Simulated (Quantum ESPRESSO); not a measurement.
# Atomic motion in the optical modes of BaF₂

Frankdicksonite (BaF₂), cubic, space group Fm3̄m (No. 225). Drawn are two of the zone-centre modes. The arrows give direction and relative size of each atom's displacement. Modes computed with LDA in Quantum ESPRESSO, at the computed lattice constants.

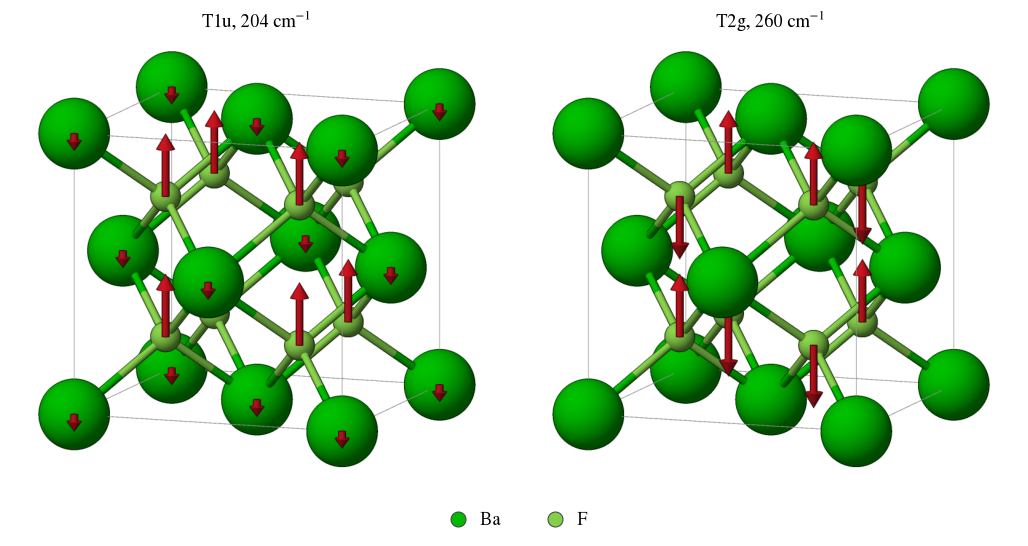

The T1u mode at 204 cm⁻¹ is threefold, so the motion can also point elsewhere; in it F has 78 % of the kinetic energy. The T2g mode at 260 cm⁻¹ is threefold, so the motion can also point elsewhere; in it the Ba atom stays at rest and the F atoms move. It absorbs no infrared light. The electric field that a polar vibration sets up near the zone centre splits off a longitudinal mode at a higher frequency, which isn't drawn here.

Wall times in the study that this comes from, which may hold more runs than are used here (LDA, BaF2, 3 atoms, k-mesh 8×8×8, cutoff 60 Ry), on shared hosts:

| program | run | hardware | wall time |
| --- | --- | --- | --- |
| Quantum ESPRESSO's pw.x | SCF | 4 MPI ranks of Intel Xeon Platinum 8488C (Sapphire Rapids) | 14 s |
| Quantum ESPRESSO's ph.x | phonons by linear response | 4 MPI ranks of Intel Xeon Platinum 8488C (Sapphire Rapids) | 3.4 min |
| Quantum ESPRESSO's dynmat.x | zone-centre modes, IR and Raman | 1 thread of Intel Xeon Platinum 8488C (Sapphire Rapids) | 0.78 s |

Each time is that of one step. Some steps read the files of earlier runs, which need not all be listed here.

[This study's Quantum ESPRESSO runs used version 7.5.]
